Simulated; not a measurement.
**Geometry relaxation of CuTe (part 1 of 2)**

The run: geometry relaxation of CuTe (Pmmn, 4 atoms in the cell). Method and program: DFT LDA, scalar-relativistic, plane waves, PAW, spin-polarised.

The structure derives from an entry of the Crystallography Open Database.

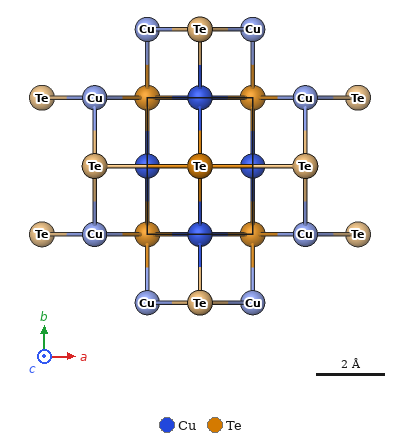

The structure as given in the input (ball-and-stick view of the cell of the calculation, along the c axis; neighbours outside the cell are drawn fainter). An atom can appear more than once, as a periodic image.

**Input**
```yaml
crystal:
  lattice:
    - [3.0999997583, 0.0, 0.0]
    - [0.0, 4.0199996865, 0.0]
    - [0.0, 0.0, 6.859999465]
  atoms:
    - { symbol: Cu, position: [0.0, 0.5, 0.449], spin: 0.05 }
    - { symbol: Cu, position: [0.5, 0.0, 0.551], spin: 0.05 }
    - { symbol: Te, position: [0.0, 0.0, 0.223] }
    - { symbol: Te, position: [0.5, 0.5, 0.777] }
basis:
  ecutwfc: 420
  ecutrho_ratio: 4
kpoints:
  mp_grid: { grid: [12, 8, 6] }
hamiltonian:
  xc: lda
scf:
  occupations: { method: gaussian, width: 0.05 }
  lower_state_search: "off"
output:
  forces: true
  stress: true
  eigenvalues: true
  populations: true
magnetization:
  spin_polarized: true
relax:
  f_tol: 0.02
  max_steps: 40
  cell: { stress_tol: 0.2, fix: [volume] }
checkpoint:
  read: start.run
  write: ck
  compress: false
  write_wavefunctions: false
  write_every: 100000
```

Launch command:
```bash
dft run input.yaml --threads 4 --pin off --max-ram 9216MiB --backend cpu --events-out ev --progress --plain --runs-dir out
```

**What the program printed**
```
Warning: checkpoint.read: spin seed differs: saved fd2eb2c3a313…, current 0d2f6392dab1…; the loaded state replaces the seed-built initial guess (but the starting_ns of a DFT+U solve that opens without the state's occupation matrices), so the run may converge into the producing seed's basin, or, where the symmetry group that follows from this deck's starting moments and starting_ns does not hold the saved magnetisation, lose that magnetisation at its first build. Where atoms have moved since the state was saved, this difference can also decide whether moments are moved with them. A self-consistent run of this deck without the state starts from its starting moments and, under a DFT+U term, its starting_ns
Engine: dft, aarch64-unknown-linux-gnu
Pseudopotentials: kind: paw
Pseudopotential: Cu, paw, valence charge 19, recommended cutoff 420 eV (normal), Cu.paw
Pseudopotential: Te, paw, valence charge 16, recommended cutoff 420 eV (normal), Te.paw
Functional definition: SPW92
  exchange = slater_x
  correlation = pw_c
Crystal: 4 atoms, lattice volume = 85.489 Å³
Basis set: ecut = 420 eV, 1697 PW (Γ)
Bands: 43, of which v1, the nominal top of the filled ones, is band 35 counted from 1 (34 counted from 0)
Symmetry: 8 space group operations
Space group: Pmmn (ITA 59), of the structure as read, at distance tolerance 4.4e-5 Å
Magnetic group: BNS 59.405 (UNI 503), of the structure as read, at distance tolerance 4.4e-5 Å
k-points: 140 of 576
Non-local potential: Cu, projectors of the file, l = 0: 3, l = 1: 2, l = 2: 3, l = 3: 1
Non-local potential: Te, projectors of the file, l = 0: 2, l = 1: 2, l = 2: 2, l = 3: 2
PAW form: soft (Blöchl's): semilocal exchange-correlation on the pseudo side does not see the compensation charge
PAW frozen core: Cu, regenerated for the run's functional, and the local potential with it (the file was generated under x = pbe(κ = 0.804, μ = 0.2195149727645171), c = pbe(β = 0.06672455060314922))
PAW frozen core: Te, regenerated for the run's functional, and the local potential with it (the file was generated under x = pbe(κ = 0.804, μ = 0.2195149727645171), c = pbe(β = 0.06672455060314922))
PAW one-centre angular grid: Cu, 590 points (default); XC on 64 Gauss nodes
PAW one-centre angular grid: Te, 590 points (default); XC on 64 Gauss nodes
Initial density: read from a saved state, or passed on in memory by an earlier SCF of this step, an earlier step, the calling program or the single point that the run made first
Stability of the state it starts from, as read at its close in the collinear treatment: not read negative (Ritz values of 1 − χ₀K, real part plus size of imaginary part, from 0.75 to 0.82, by its mixing steps under the symmetry group of the SCF that read it); its run was given moments
Starting moments: Σ|m| = 0.1 μB on 2 of 4 sites; this step starts from the density that it was given
Initial wavefunctions: pseudopotential atomic-orbital guess
Functional: x = slater, c = lda
iter 1 solved again at ethr=1.86e-7 eV; its pass at ethr=3.10e-3 eV (dr2=1.30e-4 eV) is discarded
SCF iter   1: F=—  HF=-26765.944332 eV  |F-HF|=—  |Δ(HF+E_count)|=         —  Δρ=6.96e-7 (↑6.96e-7 ↓6.09e-7)  dr2=1.93e-9  dr2_m=3.78e-11  M=-0.000 μB ∫|m|=0.000 μB  β_m=0.30  ethr=1.86e-7  ⟨swp⟩=3.4  Hψ=81702  notcnv=0
eigensolver tolerance schedule: the retry pair's looser diagonalisation over-reported the residual by 67319.84 of it (diagonalisation noise at an unbounded share of the residual, at the tolerance the schedule requests for it); recorded, not acted on — ethr = c·dr2/N_el stays at c = 1.0e-1
preconditioner: auto → Kerker (q_TF=auto, 2.639 Å⁻¹)  [metal: Δε(μ)=0.007 eV  Ē_g=9.315 eV  σ=0.050 eV  W_gap=0.08  n_scr=24 (ndim 8)  ℏωp=23.4 eV  f_vac=0.058  D(μ)=1.24/eV (n_scr^D=4)]
spin=Collinear: Kerker preconditioning applied to the charge; magnetization (m = ρ↑ − ρ↓) channel mixes plain (no charge-response kernel on spin).
SCF iter   2: F=—  HF=-26765.944331 eV  |F-HF|=—  |Δ(HF+E_count)|=   4.25e-7  Δρ=5.37e-7 (↑5.16e-7 ↓5.37e-7)  dr2=1.05e-9  dr2_m=2.25e-11  M=-0.000 μB ∫|m|=0.000 μB  β_m=0.34  ethr=2.76e-12  ⟨swp⟩=7.5  Hψ=51943  notcnv=0
SCF iter   3: F=-26765.944331 eV  HF=-26765.944331 eV  |F-HF|=9.09e-11  |Δ(HF+E_count)|=  1.46e-11  Δρ=3.54e-7 (↑3.54e-7 ↓3.12e-7)  dr2=5.51e-10  dr2_m=1.25e-11  M=-0.000 μB ∫|m|=0.000 μB  ethr=1.51e-12  ⟨swp⟩=1.0  Hψ=27223  notcnv=0
WARN: the starting moments were not kept: the SCF closed with an absolute magnetisation of 5.1e-6 μB, where they sum to 0.1 μB in size (2 sites). That is at most 0.1 of that sum. Measured as dr2_m measures the in/out step, that magnetisation stands 2.7e-12 eV from none, at or under the dr2_threshold of 1.0e-7 eV: it is no larger than a step whose dr2_m would equal this threshold. The system may hold no moment; this SCF shows only that its start led to no more than that. This SCF took its magnetisation from a saved state (the deck's checkpoint.read, a session's seed or a resume), or from the single point or search that the run made first, and not from the starting moments. Where the run's atoms have moved since that state, how it is taken is a key of its own (checkpoint.density_extrapolation: follow_atoms, where typed, takes the whole of its magnetisation to them with its atoms, but for some exceptions; the density_extrapolation keyword of a session's seed is the same key). To be rid of a resumed run's state, run its deck in a fresh run directory. To be rid of the state of a single point that the run made first, give starting moments in the input or, where a deck that gives them still makes one, type scf.lower_state_search: off. To try another start, run it without that state.
SCF 1 converged in 3 iterations: F = -26765.944331 eV  dr2 = 5.51e-10
  greatest PAW one-centre occupation: 1.000 electrons in one spin orbital (limit 2), on the Cu atom at site 1 (counted from 0), in its partial waves of l = 0
relax step   1: F+E_penalty+E_count = -26765.94433138 eV  Δ(F+E_penalty+E_count) = +0.000e0 eV  max|allowed force component| = 2.988e-1 eV/Å  Δτ_max = 0.0000 Å  P = -1.206 GPa  Ω = 85.489 Å³  fix = [volume]  reactions: volume -1.206 GPa  (3 SCF iters, dr2 threshold 1.00e-7 eV, accepted)
Basis set: ecut = 420 eV, 1701 PW (Γ)
Initial density: handed on by an earlier stage of this run
Initial wavefunctions: those handed on with the density
iter 1 solved again at ethr=1.45e-5 eV; its pass at ethr=3.10e-3 eV (dr2=1.01e-2 eV) is discarded
SCF iter   1: F=—  HF=-26765.978337 eV  |F-HF|=—  |Δ(HF+E_count)|=         —  Δρ=2.85e-3 (↑2.85e-3 ↓2.08e-3)  dr2=1.01e-2  dr2_m=1.54e-4  M=0.000 μB ∫|m|=0.001 μB  β_m=0.30  ethr=1.45e-5  ⟨swp⟩=2.2  Hψ=64562  notcnv=0
preconditioner: auto → Resta (q_TF=auto, 2.639 Å⁻¹)  ε∞=7.3  [insulator: Δε(μ)=0.059 eV  Ē_g=9.333 eV  σ=0.050 eV  W_gap=0.60  n_scr=24 (ndim 8)  ℏωp=23.4 eV  f_vac=0.057  D(μ)=0.98/eV (n_scr^D=2)  ε∞_Penn≈7.3]
spin=Collinear: Resta preconditioning applied to the charge; magnetization (m = ρ↑ − ρ↓) channel mixes plain (no charge-response kernel on spin).
SCF iter   2: F=—  HF=-26765.975864 eV  |F-HF|=—  |Δ(HF+E_count)|=   2.47e-3  Δρ=1.92e-3 (↑1.92e-3 ↓1.36e-3)  dr2=5.05e-3  dr2_m=7.54e-5  M=0.000 μB ∫|m|=0.001 μB  β_m=0.53  ethr=1.45e-5  ⟨swp⟩=1.0  Hψ=12040  notcnv=0
SCF iter   3: F=—  HF=-26765.974261 eV  |F-HF|=—  |Δ(HF+E_count)|=   1.60e-3  Δρ=1.27e-3 (↑1.27e-3 ↓1.21e-3)  dr2=3.06e-3  dr2_m=4.82e-6  M=0.000 μB ∫|m|=0.000 μB  β_m=0.44  ethr=7.21e-6  ⟨swp⟩=2.0  Hψ=23019  notcnv=0
SCF iter   4: F=—  HF=-26765.973524 eV  |F-HF|=—  |Δ(HF+E_count)|=   7.37e-4  Δρ=1.56e-4 (↑1.56e-4 ↓1.44e-4)  dr2=4.42e-5  dr2_m=1.60e-7  M=0.000 μB ∫|m|=0.000 μB  β_m=0.72  ethr=4.37e-6  ⟨swp⟩=2.0  Hψ=15725  notcnv=0
SCF iter   5: F=—  HF=-26765.973524 eV  |F-HF|=—  |Δ(HF+E_count)|=   7.41e-7  Δρ=4.53e-5 (↑4.53e-5 ↓4.46e-5)  dr2=4.97e-6  dr2_m=1.36e-9  M=0.000 μB ∫|m|=0.000 μB  β_m=0.86  ethr=6.31e-8  ⟨swp⟩=2.0  Hψ=16242  notcnv=0
SCF iter   6: F=-26765.973523 eV  HF=-26765.973523 eV  |F-HF|=1.46e-7  |Δ(HF+E_count)|=   9.22e-7  Δρ=8.66e-6 (↑8.66e-6 ↓8.57e-6)  dr2=3.47e-7  dr2_m=1.54e-11  M=0.000 μB ∫|m|=0.000 μB  ethr=5.71e-10  ⟨swp⟩=4.0  Hψ=56971  notcnv=0
the starting moments were not kept: the SCF closed with an absolute magnetisation of 1.7e-6 μB, where they sum to 0.1 μB in size (2 sites). That is at most 0.1 of that sum. Measured as dr2_m measures the in/out step, that magnetisation stands 2.5e-13 eV from none, at or under the dr2_threshold of 4.0e-7 eV: it is no larger than a step whose dr2_m would equal this threshold.
SCF 2 converged in 6 iterations: F = -26765.973523 eV  dr2 = 3.47e-7
relax step   2: F+E_penalty+E_count = -26765.97352264 eV  Δ(F+E_penalty+E_count) = -2.919e-2 eV  max|allowed force component| = 2.256e-1 eV/Å  Δτ_max = 0.0404 Å  P = -1.056 GPa  Ω = 85.489 Å³  energy of the carried Pulay correction = -5.265e-18 eV  fix = [volume]  reactions: volume -1.056 GPa  (6 SCF iters, dr2 threshold 4.00e-7 eV, accepted)
iter 1 solved again at ethr=7.51e-5 eV; its pass at ethr=3.10e-3 eV (dr2=5.26e-2 eV) is discarded
SCF iter   1: F=—  HF=-26765.991703 eV  |F-HF|=—  |Δ(HF+E_count)|=         —  Δρ=6.69e-3 (↑6.69e-3 ↓5.11e-3)  dr2=5.29e-2  dr2_m=7.39e-4  M=0.000 μB ∫|m|=0.002 μB  β_m=0.30  ethr=7.51e-5  ⟨swp⟩=1.7  Hψ=60005  notcnv=0
preconditioner: auto → Kerker (q_TF=auto, 2.639 Å⁻¹)  [metal: Δε(μ)=0.000 eV  Ē_g=9.495 eV  σ=0.050 eV  W_gap=0.00  n_scr=24 (ndim 8)  ℏωp=23.4 eV  f_vac=0.087  D(μ)=1.42/eV (n_scr^D=4)]
spin=Collinear: Kerker preconditioning applied to the charge; magnetization (m = ρ↑ − ρ↓) channel mixes plain (no charge-response kernel on spin).
SCF iter   2: F=—  HF=-26765.979931 eV  |F-HF|=—  |Δ(HF+E_count)|=   1.18e-2  Δρ=4.25e-3 (↑4.25e-3 ↓3.05e-3)  dr2=2.25e-2  dr2_m=3.63e-4  M=0.000 μB ∫|m|=0.001 μB  β_m=0.44  ethr=7.51e-5  ⟨swp⟩=2.3  Hψ=17869  notcnv=0
SCF iter   3: F=—  HF=-26765.972500 eV  |F-HF|=—  |Δ(HF+E_count)|=   7.43e-3  Δρ=2.55e-3 (↑2.55e-3 ↓2.03e-3)  dr2=8.99e-3  dr2_m=8.52e-5  M=0.000 μB ∫|m|=0.001 μB  β_m=0.54  ethr=3.21e-5  ⟨swp⟩=2.0  Hψ=17269  notcnv=0
SCF iter   4: F=—  HF=-26765.969254 eV  |F-HF|=—  |Δ(HF+E_count)|=   3.25e-3  Δρ=5.79e-4 (↑5.79e-4 ↓5.62e-4)  dr2=1.54e-3  dr2_m=9.84e-7  M=0.000 μB ∫|m|=0.000 μB  β_m=0.68  ethr=1.28e-5  ⟨swp⟩=2.0  Hψ=23479  notcnv=0
SCF iter   5: F=—  HF=-26765.969085 eV  |F-HF|=—  |Δ(HF+E_count)|=   1.69e-4  Δρ=8.25e-5 (↑8.22e-5 ↓8.25e-5)  dr2=1.25e-4  dr2_m=1.11e-9  M=0.000 μB ∫|m|=0.000 μB  β_m=0.84  ethr=2.20e-6  ⟨swp⟩=1.3  Hψ=12185  notcnv=0
SCF iter   6: F=—  HF=-26765.969068 eV  |F-HF|=—  |Δ(HF+E_count)|=   1.76e-5  Δρ=4.05e-5 (↑4.05e-5 ↓3.99e-5)  dr2=1.59e-5  dr2_m=1.15e-9  M=-0.000 μB ∫|m|=0.000 μB  β_m=0.92  ethr=1.79e-7  ⟨swp⟩=2.0  Hψ=15419  notcnv=0
SCF iter   7: F=—  HF=-26765.969064 eV  |F-HF|=—  |Δ(HF+E_count)|=   3.83e-6  Δρ=1.73e-5 (↑1.73e-5 ↓1.72e-5)  dr2=2.19e-6  dr2_m=1.41e-10  M=0.000 μB ∫|m|=0.000 μB  β_m=0.85  ethr=2.27e-8  ⟨swp⟩=2.0  Hψ=20916  notcnv=0
SCF iter   8: F=—  HF=-26765.969064 eV  |F-HF|=—  |Δ(HF+E_count)|=   1.04e-7  Δρ=1.49e-5 (↑1.48e-5 ↓1.49e-5)  dr2=7.88e-7  dr2_m=1.18e-10  M=-0.000 μB ∫|m|=0.000 μB  β_m=0.92  ethr=3.13e-9  ⟨swp⟩=2.2  Hψ=19006  notcnv=0
SCF iter   9: F=-26765.969064 eV  HF=-26765.969064 eV  |F-HF|=3.05e-8  |Δ(HF+E_count)|=   1.59e-8  Δρ=2.89e-6 (↑2.89e-6 ↓2.83e-6)  dr2=5.07e-8  dr2_m=5.07e-12  M=-0.000 μB ∫|m|=0.000 μB  ethr=5.71e-10  ⟨swp⟩=5.0  Hψ=40840  notcnv=0
the starting moments were not kept: the SCF closed with an absolute magnetisation of 2.5e-7 μB, where they sum to 0.1 μB in size (2 sites). That is at most 0.1 of that sum. Measured as dr2_m measures the in/out step, that magnetisation stands 5.2e-15 eV from none, at or under the dr2_threshold of 4.0e-7 eV: it is no larger than a step whose dr2_m would equal this threshold.
SCF 3 converged in 9 iterations: F = -26765.969064 eV  dr2 = 5.07e-8
relax step   3: F+E_penalty+E_count = -26765.96906378 eV  Δ(F+E_penalty+E_count) = +4.459e-3 eV  max|allowed force component| = 4.030e-1 eV/Å  Δτ_max = 0.0892 Å  P = +1.784 GPa  Ω = 85.489 Å³  energy of the carried Pulay correction = +2.106e-17 eV  fix = [volume]  (9 SCF iters, dr2 threshold 4.00e-7 eV, rejected (line search))
Basis set: ecut = 420 eV, 1709 PW (Γ)
iter 1 solved again at ethr=1.71e-5 eV; its pass at ethr=3.10e-3 eV (dr2=1.20e-2 eV) is discarded
SCF iter   1: F=—  HF=-26765.993843 eV  |F-HF|=—  |Δ(HF+E_count)|=         —  Δρ=3.24e-3 (↑3.24e-3 ↓2.42e-3)  dr2=1.19e-2  dr2_m=1.97e-4  M=-0.000 μB ∫|m|=0.001 μB  β_m=0.30  ethr=1.71e-5  ⟨swp⟩=1.8  Hψ=59560  notcnv=0
preconditioner: auto → Kerker (q_TF=auto, 2.639 Å⁻¹)  [metal: Δε(μ)=0.026 eV  Ē_g=9.381 eV  σ=0.050 eV  W_gap=0.28  n_scr=24 (ndim 8)  ℏωp=23.4 eV  f_vac=0.061  D(μ)=1.07/eV (n_scr^D=2)]
spin=Collinear: Kerker preconditioning applied to the charge; magnetization (m = ρ↑ − ρ↓) channel mixes plain (no charge-response kernel on spin).
SCF iter   2: F=—  HF=-26765.991109 eV  |F-HF|=—  |Δ(HF+E_count)|=   2.73e-3  Δρ=2.31e-3 (↑2.31e-3 ↓1.72e-3)  dr2=6.42e-3  dr2_m=9.66e-5  M=-0.000 μB ∫|m|=0.001 μB  β_m=0.62  ethr=1.70e-5  ⟨swp⟩=1.0  Hψ=12040  notcnv=0
SCF iter   3: F=—  HF=-26765.989275 eV  |F-HF|=—  |Δ(HF+E_count)|=   1.83e-3  Δρ=1.47e-3 (↑1.47e-3 ↓1.47e-3)  dr2=4.07e-3  dr2_m=1.24e-6  M=-0.000 μB ∫|m|=0.000 μB  β_m=0.47  ethr=9.17e-6  ⟨swp⟩=2.0  Hψ=23380  notcnv=0
SCF iter   4: F=—  HF=-26765.988152 eV  |F-HF|=—  |Δ(HF+E_count)|=   1.12e-3  Δρ=2.22e-4 (↑2.22e-4 ↓2.04e-4)  dr2=2.90e-4  dr2_m=5.91e-7  M=-0.000 μB ∫|m|=0.000 μB  β_m=0.68  ethr=5.81e-6  ⟨swp⟩=2.0  Hψ=16155  notcnv=0
SCF iter   5: F=—  HF=-26765.988131 eV  |F-HF|=—  |Δ(HF+E_count)|=   2.16e-5  Δρ=1.05e-4 (↑1.05e-4 ↓1.05e-4)  dr2=7.99e-5  dr2_m=7.79e-11  M=-0.000 μB ∫|m|=0.000 μB  β_m=0.69  ethr=4.14e-7  ⟨swp⟩=1.0  Hψ=12040  notcnv=0
SCF iter   6: F=—  HF=-26765.988113 eV  |F-HF|=—  |Δ(HF+E_count)|=   1.76e-5  Δρ=4.28e-5 (↑4.27e-5 ↓4.28e-5)  dr2=7.02e-6  dr2_m=6.65e-10  M=0.000 μB ∫|m|=0.000 μB  β_m=0.84  ethr=1.14e-7  ⟨swp⟩=2.0  Hψ=14443  notcnv=0
SCF iter   7: F=—  HF=-26765.988110 eV  |F-HF|=—  |Δ(HF+E_count)|=   2.79e-6  Δρ=9.38e-6 (↑9.38e-6 ↓9.32e-6)  dr2=6.06e-7  dr2_m=8.42e-11  M=0.000 μB ∫|m|=0.000 μB  β_m=0.83  ethr=1.00e-8  ⟨swp⟩=2.1  Hψ=15989  notcnv=0
SCF iter   8: F=—  HF=-26765.988110 eV  |F-HF|=—  |Δ(HF+E_count)|=   2.36e-7  Δρ=7.73e-6 (↑7.73e-6 ↓7.71e-6)  dr2=2.01e-7  dr2_m=8.38e-12  M=0.000 μB ∫|m|=0.000 μB  β_m=0.91  ethr=8.66e-10  ⟨swp⟩=2.0  Hψ=16342  notcnv=0
SCF iter   9: F=—  HF=-26765.988110 eV  |F-HF|=—  |Δ(HF+E_count)|=   1.56e-8  Δρ=1.62e-6 (↑1.62e-6 ↓1.61e-6)  dr2=1.66e-8  dr2_m=8.83e-13  M=0.000 μB ∫|m|=0.000 μB  β_m=0.92  ethr=2.87e-10  ⟨swp⟩=1.3  Hψ=12143  notcnv=0
SCF iter  10: F=—  HF=-26765.988110 eV  |F-HF|=—  |Δ(HF+E_count)|=   1.54e-9  Δρ=6.78e-7 (↑6.78e-7 ↓6.69e-7)  dr2=2.49e-9  dr2_m=2.26e-13  M=-0.000 μB ∫|m|=0.000 μB  β_m=0.96  ethr=2.37e-11  ⟨swp⟩=2.0  Hψ=16197  notcnv=0
SCF iter  11: F=-26765.988110 eV  HF=-26765.988110 eV  |F-HF|=2.55e-10  |Δ(HF+E_count)|=  1.24e-10  Δρ=2.77e-7 (↑2.77e-7 ↓2.77e-7)  dr2=4.57e-10  dr2_m=5.00e-15  M=-0.000 μB ∫|m|=0.000 μB  ethr=1.00e-12  ⟨swp⟩=4.0  Hψ=37443  notcnv=0
the starting moments were not kept: the SCF closed with an absolute magnetisation of 1.4e-8 μB, where they sum to 0.1 μB in size (2 sites). That is at most 0.1 of that sum. Measured as dr2_m measures the in/out step, that magnetisation stands 1.5e-17 eV from none, at or under the dr2_threshold of 6.4e-10 eV: it is no larger than a step whose dr2_m would equal this threshold.
SCF 4 converged in 11 iterations: F = -26765.988110 eV  dr2 = 4.57e-10
relax step   4: F+E_penalty+E_count = -26765.98811000 eV  Δ(F+E_penalty+E_count) = -1.459e-2 eV  max|allowed force component| = 6.946e-2 eV/Å  Δτ_max = 0.0437 Å  P = -0.505 GPa  Ω = 85.489 Å³  energy of the carried Pulay correction = -5.265e-18 eV  fix = [volume]  reactions: volume -0.505 GPa  (11 SCF iters, accepted)
Basis set: ecut = 420 eV, 1705 PW (Γ)
iter 1 solved again at ethr=3.02e-6 eV; its pass at ethr=3.10e-3 eV (dr2=2.12e-3 eV) is discarded
```

A run of the LDA fixed-volume relaxation behind this (4 atoms in its input) took 91 s on 4 threads of Arm Neoverse V2, with a peak memory of 0.9 GiB. The host was shared, so the time is rough. The program was a development build.
